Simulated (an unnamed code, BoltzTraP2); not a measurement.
## Band extrema and thermoelectric coefficients of Ca2AsI

Wanted: the gap, valleys, effective masses and constant-relaxation-time transport of Ca2AsI.

Program: the unnamed code. Level of theory: DFT LDA, scalar-relativistic, plane waves, PAW. Results are calculated unless marked as measured.

**1. The starting structure**

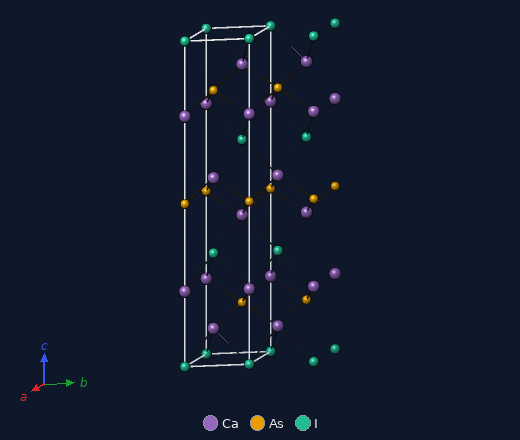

The cell as given, slightly off an axis (calcium purple, arsenic orange, iodine teal). 1×2×1 cells are drawn. This picture shows the conventional cell, with its axes. Bonds to atoms that aren't drawn are left out. Some periodic images of atoms are drawn too.

**2. A first look on a coarse mesh**

A coarse mesh with broad smearing shows cheaply whether there is a gap and how far the cell is from rest. The later settings follow from it.

Contents of input.yaml:

```yaml
crystal:
  lattice:
    - [2.1985, 1.269305, 7.43]
    - [-2.1985, 1.269305, 7.43]
    - [0.0, -2.538609, 7.43]
  atoms:
    - { symbol: Ca, position: [0.2313, 0.2313, 0.2313] }
    - { symbol: Ca, position: [0.7687, 0.7687, 0.7687] }
    - { symbol: As, position: [0.5, 0.5, 0.5] }
    - { symbol: I, position: [1.0, 0.0, 0.0] }
kpoints:
  mp_grid: { grid: [6, 6, 6] }
hamiltonian:
  xc: lda
scf:
  occupations: { method: gaussian, width: 0.1 }
output:
  forces: true
  stress: true
  eigenvalues: true
```

The run is started by

```console
$ dft run input.yaml --threads 2 --pin off --max-ram 5120MiB --backend cpu --events-out ev --progress --plain --runs-dir out
```

Numbers of over 12 decimals in the logs are rounded to 6 here.

Output:

```text
basis.fft_grid_basis auto: the FFT boxes are laid along the combinations [[1, 0, -1], [0, 1, -1], [0, 0, 1]] of the cell's own vectors, 4.397, 4.397 and 7.852 Å long. The dense box has 30×30×54 points. Along the cell's own vectors, as sized, it would have 54×54×54, 3.24 times as many. Of the 12 symmetry operations that the crystal satisfies within crystal.symmetry.tolerance (time reversal apart; of a slab, those that [...]
Engine: dft, x86_64-unknown-linux-gnu
Pseudopotentials: kind: paw
Pseudopotential: Ca, paw, valence charge 10, recommended cutoff 420 eV (normal), Ca.paw
Pseudopotential: As, paw, valence charge 15, recommended cutoff 420 eV (normal), As.paw
Pseudopotential: I, paw, valence charge 17, recommended cutoff 420 eV (normal), I.paw
Functional definition: SPW92
  exchange = slater_x
  correlation = pw_c
Crystal: 4 atoms, lattice volume = 124.403 Å³
Basis set: ecut = 420 eV, 2437 PW (Γ), FFT grids on a1−a3, a2−a3, a3
Bands: 32, of which v1, the nominal top of the filled ones, is band 26 counted from 1 (25 counted from 0)
Symmetry: 12 space group operations
Space group: R-3m (ITA 166), of the structure as read, at distance tolerance 5.0e-5 Å
k-points: 32 of 216
Non-local potential: Ca, projectors of the file, l = 0: 3, l = 1: 2, l = 2: 2
Non-local potential: As, projectors of the file, l = 0: 2, l = 1: 2, l = 2: 3, l = 3: 1
Non-local potential: I, projectors of the file, l = 0: 2, l = 1: 2, l = 2: 2, l = 3: 2
PAW form: soft (Blöchl's): semilocal exchange-correlation on the pseudo side does not see the compensation charge
PAW frozen core: Ca, regenerated for the run's functional, and the local potential with it (the file was generated under x = pbe(κ = 0.804, μ = 0.219515), c = pbe(β = 0.066725))
PAW frozen core: As, regenerated for the run's functional, and the local potential with it (the file was generated under x = pbe(κ = 0.804, μ = 0.219515), c = pbe(β = 0.066725))
PAW frozen core: I, regenerated for the run's functional, and the local potential with it (the file was generated under x = pbe(κ = 0.804, μ = 0.219515), c = pbe(β = 0.066725))
PAW one-centre angular grid: Ca, 110 points (default); XC on 64 Gauss nodes
PAW one-centre angular grid: As, 590 points (default); XC on 64 Gauss nodes
PAW one-centre angular grid: I, 590 points (default); XC on 64 Gauss nodes
Initial density: superposition of atomic densities (neutral atoms: chi_scale 0, normalization atom), corrected by the library's trained network
Initial wavefunctions: pseudopotential atomic-orbital guess
Functional: x = slater, c = lda
SCF iter   1: F=—  HF=-15680.554247 eV  |F-HF|=—  |Δ(HF+E_count)|=         —  Δρ=4.40e-3  dr2=1.20e-2  ethr=1.77e-3  ⟨swp⟩=9.6  Hψ=5943  notcnv=0
preconditioner: auto → Resta (q_TF=auto, 2.359 Å⁻¹)  ε∞=4.0  [insulator: Δε(μ)=1.452 eV  Ē_g=7.735 eV  σ=0.100 eV  W_gap=1.00  n_scr=28 (ndim 8)  ℏωp=13.3 eV  f_vac=0.009  D(μ)=0.00/eV (n_scr^D=0)  ε∞_Penn≈4.0]
SCF iter   2: F=—  HF=-15680.552409 eV  |F-HF|=—  |Δ(HF+E_count)|=   1.84e-3  Δρ=2.45e-3  dr2=4.27e-3  ethr=2.30e-5  ⟨swp⟩=2.2  Hψ=1542  notcnv=0  defer=4
SCF iter   3: F=—  HF=-15680.551992 eV  |F-HF|=—  |Δ(HF+E_count)|=   4.16e-4  Δρ=3.77e-4  dr2=1.41e-4  ethr=8.22e-6  ⟨swp⟩=2.5  Hψ=1572  notcnv=0  defer=1
automatic band count: iteration 3 solves 31 bands in place of 32: the levels show a gap, and the empty bands left out lie too high to hold charge; the band table lists the bands solved (type scf.n_extra_bands for more)
SCF iter   4: F=—  HF=-15680.551954 eV  |F-HF|=—  |Δ(HF+E_count)|=   3.86e-5  Δρ=1.01e-4  dr2=1.10e-5  ethr=2.70e-7  ⟨swp⟩=2.0  Hψ=1760  notcnv=0  defer=1
SCF iter   5: F=—  HF=-15680.551956 eV  |F-HF|=—  |Δ(HF+E_count)|=   2.44e-6  Δρ=3.15e-5  dr2=1.75e-6  ethr=2.12e-8  ⟨swp⟩=2.0  Hψ=1577  notcnv=0  defer=1
SCF iter   6: F=—  HF=-15680.551956 eV  |F-HF|=—  |Δ(HF+E_count)|=   3.28e-7  Δρ=1.50e-5  dr2=2.26e-7  ethr=3.37e-9  ⟨swp⟩=2.0  Hψ=1579  notcnv=0  defer=1
SCF iter   7: F=-15680.551956 eV  HF=-15680.551956 eV  |F-HF|=1.91e-9  |Δ(HF+E_count)|=   7.09e-8  Δρ=3.44e-6  dr2=1.99e-8  ethr=1.92e-10  ⟨swp⟩=8.7  Hψ=4280  notcnv=0
SCF 1 converged in 7 iterations: F = -15680.551956 eV  dr2 = 1.99e-8
  greatest PAW one-centre occupation: 1.000 electrons in one spin orbital (limit 2), on the I atom at site 3 (counted from 0), in its partial waves of l = 2
SCF converged after 7 iterations
Free energy (F): -15680.551956 eV
Harris-Foulkes:  -15680.551956 eV  (|F-HF|=1.91e-9)
Internal energy: -15680.551956 eV  (E = F + TS)
E sigma→0 (E₀):  -15680.551956 eV
Fermi energy:    7.348994 eV
--- Per-component energies (eV) ---
  E_band       = -929.005167
  E_kinetic    = 848.952781
  E_local      = -5500.493095  (includes V_loc(G=0)·N_el)
  E_nonlocal   = -616.765341
  E_hartree    = 2607.365824
  E_xc         = -477.540366
  E_vxc        = -549.394313  (∫ρ·V_xc dr)
  E_paw        = -8046.866701  (= ΣΔE_a)
  E_vpaw       = -326.038889  (= ΣTr[D̂ρ^β])
  E_aug_tail   = 0.000078  (compensation charges beyond the density's cutoff)
  E_ewald      = -4498.627913
  E_core_change = 3.422777  (= ΣΔE_core)
  E_smearing   = -0.000000  (= −TS)
  E_closure    = 0.000000  (closes the sum)
  Σ components = -15680.551956   (vs F -15680.551956, Δ=0.00e0)
--- Forces (eV/Å), atoms counted from 1 ---
  atom   1  Ca    -0.00000000    -0.00000000    -0.10501184
  atom   2  Ca     0.00000000     0.00000000     0.10501184
  atom   3  As    -0.00000000     0.00000000     0.00000000
  atom   4  I      0.00000000    -0.00000000     0.00000000
  max |Σ_I F_I| component: 1.39e-17 eV/Å
--- Stress (GPa, compression-positive) ---
       -3.141420       0.000000      -0.000000
        0.000000      -3.141420       0.000000
       -0.000000       0.000000      -2.695845
  P = ⅓ Tr σ = -2.9929 GPa (-29.929 kbar)
--- Band table (eV; the first three rows and the last of 32) ---
  k-point 0: bands = [... 22 lower, 4.2124, 6.1271, 6.6219, 6.6219, 8.5806, 9.5105, 9.5105, 9.6489, ... 1 higher]
  k-point 1: bands = [... 22 lower, 4.1003, 5.8410, 6.0563, 6.5191, 9.1350, 9.4560, 9.9254, 9.9409, ... 1 higher]
  k-point 2: bands = [... 22 lower, 3.8880, 5.0025, 5.9054, 6.3765, 8.8389, 9.5929, 10.0227, 10.5031, ... 1 higher]
  k-point 31: bands = [... 22 lower, 4.2517, 5.0125, 6.4531, 6.4531, 8.9060, 9.7864, 9.7864, 10.0234, ... 1 higher]
```

Wall time 3.6 s (2 threads of Intel Xeon Platinum 8375C at 2.90GHz (Ice Lake), shared host); peak memory 0.48 GiB.

In the SCF lines HF is the Harris–Foulkes energy and dr2 the Hartree energy of the density residual, in eV; the loop may stop once dr2 is under the threshold and the program's other checks hold. Hψ counts applications of the Hamiltonian.

Numbers from this step:

- free energy: -15680.5520 eV
- pressure: -2.993 GPa
- energy per atom: -3920.1380 eV
- volume per atom: 31.10 Å³
- VBM k: 0, 0, 0
- CBM k: 0, -0.5, -0.5
- gap on the ground-state mesh: 1.457 eV
- direct gap on the ground-state mesh: 1.753 eV

Force by atom:

```
atom  x (eV/Å)  y (eV/Å)  z (eV/Å)   size
 Ca1     0.000     0.000    -0.105  0.105
 Ca2     0.000     0.000     0.105  0.105
 As3     0.000     0.000     0.000  0.000
  I4     0.000     0.000     0.000  0.000
```

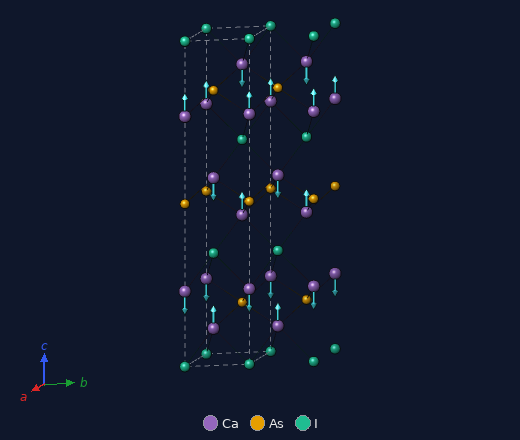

Force as arrows, the longest 0.105 eV/Å. Bonds to atoms that aren't drawn are left out. 1×2×1 conventional cells are drawn. Some periodic images of atoms are drawn too.

The cell starts stretched (-3.0 GPa), and the mesh shows a gap of 1.46 eV.

**3. Relaxation**

Band edges move by tens of meV for each per cent of volume, so cell and ions are relaxed before anything is read from the bands.

input.yaml, the sections that differ from step 2:

```yaml
kpoints:
  mp_grid: { grid: [9, 9, 9] }
scf:
  occupations: { method: gaussian, width: 0.02 }
output:
  forces: true
  stress: true
  eigenvalues: true
  write_density: true
  write_potential: true
  elf: true
  volumetric_format: npy
relax:
  adjacent_minimum: "off"
  f_tol: 0.005
  max_steps: 80
  cell: { stress_tol: 0.05 }
# crystal, hamiltonian: as in step 2
```

Output:

```text
[...]
Crystal: 4 atoms, lattice volume = 124.403 Å³
Basis set: ecut = 420 eV, 2437 PW (Γ), FFT grids on a1−a2, a2, −a2+a3
Bands: 32, of which v1, the nominal top of the filled ones, is band 26 counted from 1 (25 counted from 0)
Symmetry: 12 space group operations
[...]
k-points: 85 of 729
[...]
SCF iter   1: F=—  HF=-15680.555614 eV  |F-HF|=—  |Δ(HF+E_count)|=         —  Δρ=4.41e-3  dr2=1.21e-2  ethr=1.77e-3  ⟨swp⟩=10.3  Hψ=16309  notcnv=0  defer=1
[...]
SCF iter   7: F=-15680.553016 eV  HF=-15680.553016 eV  |F-HF|=5.82e-10  |Δ(HF+E_count)|=   9.31e-8  Δρ=3.37e-6  dr2=1.84e-8  ethr=1.92e-10  ⟨swp⟩=15.2  Hψ=20569  notcnv=0
SCF 1 converged in 7 iterations: F = -15680.553016 eV  dr2 = 1.84e-8
[...]
relax step   1: F+E_penalty+E_count = -15680.55301551 eV  Δ(F+E_penalty+E_count) = +0.000e0 eV  max|allowed force component| = 1.032e-1 eV/Å  Δτ_max = 0.0000 Å  P = -2.996 GPa  Ω = 124.403 Å³  (7 SCF iters, dr2 threshold 1.00e-7 eV, accepted)
Crystal: 4 atoms, lattice volume = 114.514 Å³
Basis set: ecut = 420 eV, 2221 PW (Γ), FFT grids on a1−a2, a2, −a2+a3
[...]
iter 1 solved again at ethr=3.02e-4 eV; its pass at ethr=3.10e-3 eV (dr2=1.57e-1 eV) is discarded
[...]
SCF iter   7: F=-15680.638383 eV  HF=-15680.638384 eV  |F-HF|=4.70e-8  |Δ(HF+E_count)|=   3.80e-7  Δρ=7.29e-6  dr2=8.88e-8  ethr=7.69e-10  ⟨swp⟩=17.1  Hψ=25196  notcnv=0
SCF 2 converged in 7 iterations: F = -15680.638383 eV  dr2 = 8.88e-8
  Residual-converged pass: ⟨swp⟩=1.0  Hψ=3061  notcnv=0  max |occ|·‖R‖ = 7.1e-9 eV (tolerance 1.0e-8 eV)  dr2=8.88e-8  dr2_onsite=6.43e-8  max |Δocc| = 0.0e0
relax step   2: F+E_penalty+E_count = -15680.63838346 eV  Δ(F+E_penalty+E_count) = -8.537e-2 eV  max|allowed force component| = 4.081e-1 eV/Å  Δτ_max = 0.0252 Å  P = +0.318 GPa  Ω = 114.514 Å³  energy of the carried Pulay correction = +1.068e-3 eV  (7 SCF iters, dr2 threshold 4.00e-7 eV, accepted)
Crystal: 4 atoms, lattice volume = 109.601 Å³
Basis set: ecut = 420 eV, 2113 PW (Γ), FFT grids on a1−a2, a2, −a2+a3
[...]
SCF iter   7: F=-15680.587404 eV  HF=-15680.587404 eV  |F-HF|=6.43e-8  |Δ(HF+E_count)|=   2.51e-7  Δρ=6.63e-6  dr2=6.62e-8  ethr=7.69e-10  ⟨swp⟩=13.7  Hψ=23493  notcnv=0
SCF 3 converged in 7 iterations: F = -15680.587404 eV  dr2 = 6.62e-8
[...]
relax step   3: F+E_penalty+E_count = -15680.58740377 eV  Δ(F+E_penalty+E_count) = +5.098e-2 eV  max|allowed force component| = 6.639e-1 eV/Å  Δτ_max = 0.1489 Å  P = +0.761 GPa  Ω = 109.601 Å³  energy of the carried Pulay correction = +1.632e-3 eV  (7 SCF iters, dr2 threshold 4.00e-7 eV, rejected (line search))
[...]
relax step   4: F+E_penalty+E_count = -15680.65942173 eV  Δ(F+E_penalty+E_count) = -2.104e-2 eV  max|allowed force component| = 4.775e-3 eV/Å  Δτ_max = 0.0537 Å  P = -0.147 GPa  Ω = 114.078 Å³  energy of the carried Pulay correction = +1.117e-3 eV  (10 SCF iters, accepted)
[...]
relax step   5: F+E_penalty+E_count = -15680.65967475 eV  Δ(F+E_penalty+E_count) = -2.530e-4 eV  max|allowed force component| = 1.147e-3 eV/Å  Δτ_max = 0.0017 Å  P = +0.011 GPa  Ω = 113.610 Å³  energy of the carried Pulay correction = +1.170e-3 eV  (6 SCF iters, dr2 threshold 7.00e-8 eV, accepted)
[...]
SCF iter   6: F=-15680.658608 eV  HF=-15680.658608 eV  |F-HF|=3.64e-12  |Δ(HF+E_count)|=  3.64e-12  Δρ=6.28e-8  dr2=6.57e-12  ethr=1.00e-12  ⟨swp⟩=7.0  Hψ=14400  notcnv=0
SCF 6 converged in 6 iterations: F = -15680.658608 eV  dr2 = 6.57e-12
relax step   6: F+E_penalty+E_count = -15680.65860776 eV  Δ(F+E_penalty+E_count) = +1.067e-3 eV  max|allowed force component| = 1.112e-3 eV/Å  Δτ_max = 0.0000 Å  P = +0.008 GPa  Ω = 113.610 Å³  stress off target by 1.41e-2 GPa  SCF on the basis re-selected at this cell (its energy is not comparable with the rows above)  (6 SCF iters)
basis re-selected at this cell: Δ(F+E_penalty+E_count) = +1.067e-3 eV, ΔP = -0.003 GPa vs the last step (what re-selecting the basis moved, of the pressure what is left beyond the Pulay correction that the steps carried, after the strain that the cell walked since its last selection, with what the two solves' SCF thresholds leave and, on support functions, any second-order correction that the steps lacked; it is no m [...]
SCF converged after 6 iterations
Free energy (F): -15680.658608 eV
[...]
Internal energy: -15680.658608 eV  (E = F + TS)
E sigma→0 (E₀):  -15680.658608 eV
Fermi energy:    8.311634 eV
[...]
--- Forces (eV/Å), atoms counted from 1 ---
  atom   1  Ca     0.00000000    -0.00000000    -0.00111249
  atom   2  Ca     0.00000000     0.00000000     0.00111249
  atom   3  As    -0.00000000    -0.00000000     0.00000000
  atom   4  I      0.00000000     0.00000000     0.00000000
  max |Σ_I F_I| component: 1.26e-29 eV/Å
--- Stress (GPa, compression-positive) ---
        0.014053       0.000000       0.000000
        0.000000       0.014053      -0.000000
        0.000000      -0.000000      -0.005242
  P = ⅓ Tr σ = 0.0076 GPa (0.076 kbar)
--- Band table (eV; the first three rows and the last of 85) ---
  k-point 0: bands = [... 22 lower, 5.0609, 7.1437, 7.6874, 7.6874, 9.9249, 10.5252, 10.5252, 10.6288, ... 2 higher]
  k-point 1: bands = [... 22 lower, 5.0010, 7.0549, 7.2547, 7.6222, 10.2563, 10.5324, 10.7651, 10.8098, ... 2 higher]
  k-point 2: bands = [... 22 lower, 4.8532, 6.5273, 6.9406, 7.5000, 10.0341, 10.7911, 10.9896, 11.3270, ... 2 higher]
  k-point 84: bands = [... 22 lower, 5.0409, 6.1028, 7.2765, 7.4549, 10.1078, 10.8243, 10.9416, 10.9755, ... 2 higher]
--- Relaxed structure (5 steps of the walk, 4 accepted, 1 SCFs on fresh bases) ---
  F+E_penalty+E_count = -15680.65860776 eV   max|allowed force component| = 1.112e-3 eV/Å   (the final SCF, on the basis selected at the relaxed cell)
  cell:  # Å, volume = 113.6098 Å³
    - [2.133365, 1.231699, 7.206008]
    - [-2.133365, 1.231699, 7.206008]
    - [0, -2.463398, 7.206008]
  atoms:
    - { symbol: Ca, position: [0.232652, 0.232652, 0.232652] }
    - { symbol: Ca, position: [0.767348, 0.767348, 0.767348] }
    - { symbol: As, position: [0.5, 0.5, 0.5] }
    - { symbol: I, position: [1.0, 0.0, -5.551115123125783e-17] }
```

Run time: 45 s. Hardware: 2 threads; peak memory 0.65 GiB; 88 s of CPU time.

The steps of the relaxation:

```
step  energy less that of the first step (eV)  largest force component (eV/Å)  pressure (GPa)  volume (Å³)
   1                                   0.0000                          0.1032           -3.00       124.40
   2                                  -0.0854                          0.4081            0.32       114.51
   3                                  -0.0344                          0.6639            0.76       109.60
   4                                  -0.1064                          0.0048           -0.15       114.08
   5                                  -0.1067                          0.0011            0.01       113.61
  6*                                  -0.1056                          0.0011            0.01       113.61
```

Relaxation steps marked * repeat the geometry before them on a plane-wave basis chosen anew for their cell, so energy and pressure can jump there. Relaxation step 3 was tried and not accepted.

The run keeps the 12 symmetry operations that it works with, so distortions that break them were not tested.

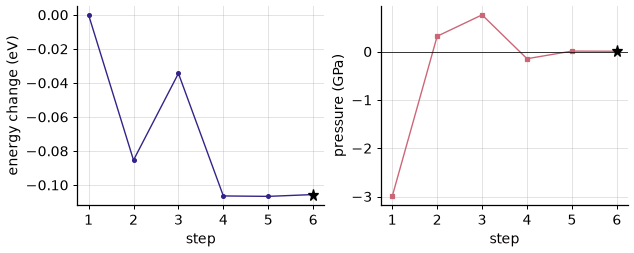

Energy and pressure along the relaxation. Stars mark steps on a basis chosen anew.

```
conventional cell, symmetrised  before   after  change
                         a (Å)   4.397   4.267  -3.0 %
                         b (Å)   4.397   4.267  -3.0 %
                         c (Å)  22.290  21.618  -3.0 %
              volume (Å³/atom)   31.10   28.40  -8.7 %
```

The atoms that moved most (Å, as changes of fractional coordinates times the final cell):

```
atom     dx     dy      dz  length
 Ca1  0.000  0.000   0.029   0.029
 Ca2  0.000  0.000  -0.029   0.029
```

The relaxed structure:

```xyz
4
Lattice="2.1334 1.2317 7.2060 -2.1334 1.2317 7.2060 0.0000 -2.4634 7.2060" Properties=species:S:1:pos:R:3 pbc="T T T"
Ca    0.0000    0.0000    5.0295
Ca    0.0000    0.0000   16.5885
As    0.0000    0.0000   10.8090
I     2.1334    1.2317    7.2060
```

Numbers from this step:

```
free energy                         : -15680.6586 eV
pressure                            : 0.007621 GPa
energy per atom                     : -3920.1647 eV
volume per atom                     : 28.40 Å³
CBM k                               : 0.1111, -0.4444, -0.4444
gap on the ground-state mesh        : 1.249 eV
direct gap on the ground-state mesh : 1.576 eV
```

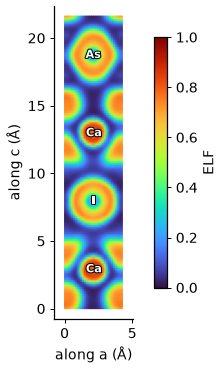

ELF in the ac plane of the conventional cell at fractional y = 0.000, with atoms of Ca and As and I within 0.2 Å of it. It is the smooth field of the valence electrons, not physical close to the nuclei. The map starts off the cell's origin, so that atoms lie inside it.

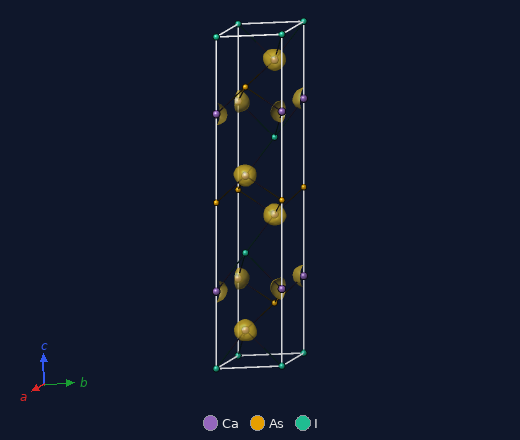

Surface of ELF = 0.78. Bonds to atoms that aren't drawn are left out.

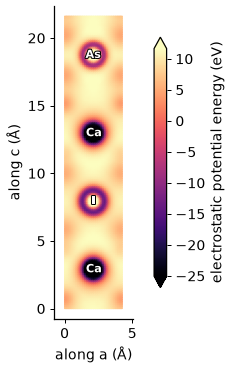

Electrostatic potential energy in the ac plane of the conventional cell at fractional y = 0.000, with atoms of Ca and As and I within 0.2 Å of it. With pseudopotentials it is smooth inside the atoms' cores, unlike the true potential. The map starts off the cell's origin, so that atoms lie inside it.

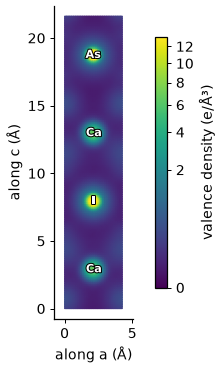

Valence density in the ac plane of the conventional cell at fractional y = 0.000, with atoms of Ca and As and I within 0.2 Å of it. It is the smooth field of the valence electrons, not physical close to the nuclei. The map starts off the cell's origin, so that atoms lie inside it. The colour scale is stretched toward low values.

**4. Relaxation**

This relaxation starts from the cell in which the run before ended, with a plane-wave basis chosen for that cell.

input.yaml, the sections that differ from step 3:

```yaml
crystal:
  lattice:
    - [2.1333652197, 1.2316991455, 7.2060079084]
    - [-2.1333652197, 1.2316991455, 7.2060079084]
    - [0.0, -2.4633978061, 7.2060079912]
  atoms:
    - { symbol: Ca, position: [0.2326522509, 0.2326522509, 0.2326522509] }
    - { symbol: Ca, position: [0.7673477491, 0.7673477491, 0.7673477491] }
    - { symbol: As, position: [0.5, 0.5, 0.5] }
    - { symbol: I, position: [1.0, 0.0, 0.0] }
output:
  forces: true
  stress: true
  eigenvalues: true
# kpoints, hamiltonian, scf, relax: as in step 3
```

Output:

```text
[...]
Crystal: 4 atoms, lattice volume = 113.610 Å³
Basis set: ecut = 420 eV, 2209 PW (Γ), FFT grids on a1−a3, a2−a3, a3
Bands: 32, of which v1, the nominal top of the filled ones, is band 26 counted from 1 (25 counted from 0)
Symmetry: 12 space group operations
[...]
k-points: 85 of 729
[...]
cell:  # Å, volume = 113.6098 Å³
    - [2.133365, 1.231699, 7.206008]
    - [-2.133365, 1.231699, 7.206008]
    - [0.0, -2.463398, 7.206008]
  atoms:
    - { symbol: Ca, position: [0.232652, 0.232652, 0.2326522509] }
    - { symbol: Ca, position: [0.767348, 0.767348, 0.767348] }
    - { symbol: As, position: [0.5, 0.5, 0.500000] }
    - { symbol: I, position: [1.0, 5.551115123125783e-17, -5.551115123125783e-17] }
[key lines of the parts left out:]
SCF converged after 5 iterations
Free energy (F): -15680.658608 eV
Fermi energy:    8.311635 eV
P = ⅓ Tr σ = 0.0076 GPa (0.076 kbar)
```

Wall time 12 s (2 threads); peak memory 0.62 GiB; 22 s of CPU time.

Little changed from the start: no atom moved by 0.005 Å and no cell edge by 0.1 %.

[end of part 1 of 4]

[Launcher and loader lines and one remark on files are left out of these logs.]

[Logs are printed without paths, hosts, clocks, repeated set-up lines and the standing remarks that a program may print on its own settings, such as how far it seeks lower states.]

[Hosts, paths, dates, database ids (printed as entryN), source tags and the programs' standing remarks are cut or masked in the printed files.]
